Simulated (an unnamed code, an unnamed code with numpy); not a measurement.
## C (Diamond): gap against imposed strain, fitted and tested on a withheld row

System: C (Diamond), 2 C in the cell. From the study “C (Diamond) under biaxial strain, [001] free”.

Method: DFT r2SCAN, scalar-relativistic, plane waves, PAW; PAW set soft_1 (unnamed code). Settings shared by all rows: cutoff 500 eV, 8×8×8 k-mesh. Under compression the gap changes by -128 meV for each per cent of compression (line through 5 points, worst residual 1 meV). Under tension the gap changes by -358 meV for each per cent of tension (line through 5 points, worst residual 4 meV). The strain splits the valence top: the next level lies 98 meV below it at -0.5 % and 95 meV below it at +0.5 %. Without spin–orbit coupling, spacings that are not well above its splitting, and the hole masses, are not those of the real crystal. Semilocal functionals usually give gaps that are too small, and light masses that are too light along with them.

In-plane strain imposed, axis [001] free.

Computed values, one withheld:

```tsv
imposed strain	gap (eV)
-0.02	4.1036
-0.015	?
-0.01	4.2341
-0.005	4.2975
0	4.3599
0.005	4.1749
0.01	3.9946
0.015	3.8178
0.02	3.6446
```

Fit the rows given and predict the gap at imposed strain = -0.015.

**Law.** Strain of this kind splits degenerate edges, and another branch bounds the gap on each side of zero, so two straight lines meet in a kink at x = 0, where x is the imposed strain. In symbols, E_g = c0 + c1 min(x, 0) + c2 max(x, 0), with gap in eV.

**Fit.** Least squares on 8 rows gives c0 = 4.35786, c1 = 12.6181 and c2 = -35.8845.

```tsv
imposed strain	computed	fit	computed − fit
-0.02	4.1036	4.10550	-0.00190
-0.01	4.2341	4.23168	0.00242
-0.005	4.2975	4.29477	0.00273
0	4.3599	4.35786	0.00204
0.005	4.1749	4.17844	-0.00354
0.01	3.9946	3.99901	-0.00441
0.015	3.8178	3.81959	-0.00179
0.02	3.6446	3.64017	0.00443
```

The gap moves by -126 meV for each per cent of compression and by -359 meV for each per cent of tension.

**Prediction.** At imposed strain = -0.015 the law predicts 4.16859 eV. The computed value is 4.1694 eV, 0.00081 above the prediction (under 0.1 % of it). The row lies between fitted rows, so this is an interpolation. The miss is smaller than the rms residual of the fit, 0.00308.

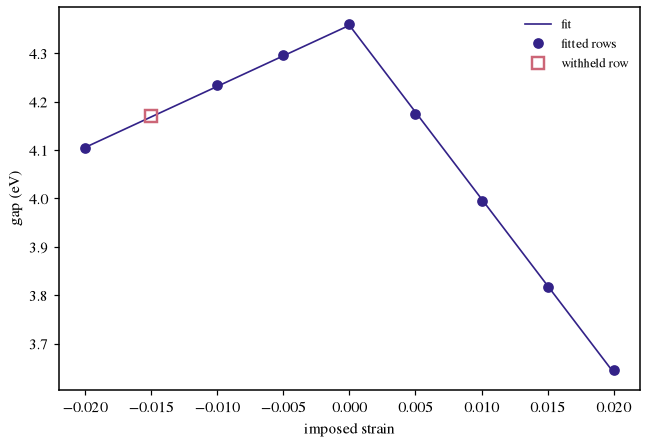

The rows, the fitted law and the withheld row.

Measured cost of this study's runs, whether or not they are used above (unnamed code, r2SCAN, C, 2 atoms, k-mesh 8×8×8, cutoff 500 eV), all on 4 threads of Intel Xeon Platinum 8559C (Emerald Rapids), shared host:

| run | dense mesh | runs | wall time |
| --- | --- | --- | --- |
| SCF | – | 18 | 0.32 to 1.5 s each |
| cell relaxation | – | 2 | 0.63 to 0.84 s each |
| SCF, dense-mesh levels and bands, from a saved state | 16×16×16 | 1 | 0.52 s |
| SCF and states at listed k-points, from a saved state | – | 20 | 0.33 to 0.63 s each |
| SCF, dense-mesh levels and bands, from a saved state | 12×12×12 | 8 | 0.61 to 0.7 s each |

Each time is that of one step. Some steps read the files of earlier runs, which need not all be listed here.

[Launcher and loader lines and one remark on files are left out of these logs.]

[Logs are printed without paths, hosts, clocks, repeated set-up lines and the standing remarks that a program may print on its own settings, such as how far it seeks lower states.]

[Hosts, paths, dates, database ids (printed as entryN), source tags and the programs' standing remarks are cut or masked in the printed files.]
